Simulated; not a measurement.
# Atoms in Ba₄As₂O

Ba₄As₂O (space group I4/mmm, No. 139); a = 5.100 Å and c = 17.092 Å. This is the relaxed structure, by PBEsol.

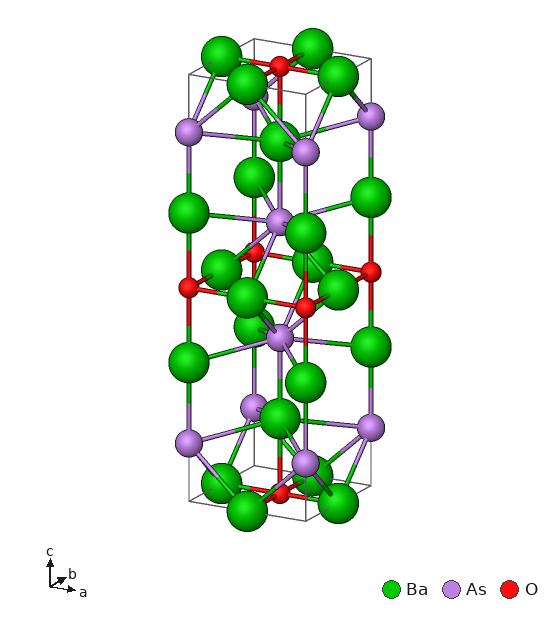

The picture shows more atoms than one cell owns: a corner is shared by eight cells, an edge by four and a face by two. That gives:

| element | place | drawn | share of each | atoms |
| --- | --- | --- | --- | --- |
| Ba | on an edge | 16 | 1/4 | 4 |
| Ba | on a face | 4 | 1/2 | 2 |
| Ba | inside | 2 | 1 | 2 |
| As | on an edge | 8 | 1/4 | 2 |
| As | inside | 2 | 1 | 2 |
| O | on an edge | 4 | 1/4 | 1 |
| O | on a face | 2 | 1/2 | 1 |

So the cell holds 8 Ba, 4 As and 2 O, which is two formula units of Ba₄As₂O.

Its volume is 444.58 Å³ and the atoms in it weigh 1430.30 u, so the density is 1430.30 × 1.6605 / 444.58 = 5.34 g/cm³.

Whether Ba₄As₂O takes this structure at room conditions isn't tested here.

Measured cost: 2.3 min on 1 thread of Arm Neoverse V2, shared host (cell relaxation, PBEsol, Ba4As2O, 7 atoms, k-mesh 7×7×7, cutoff 420 eV).
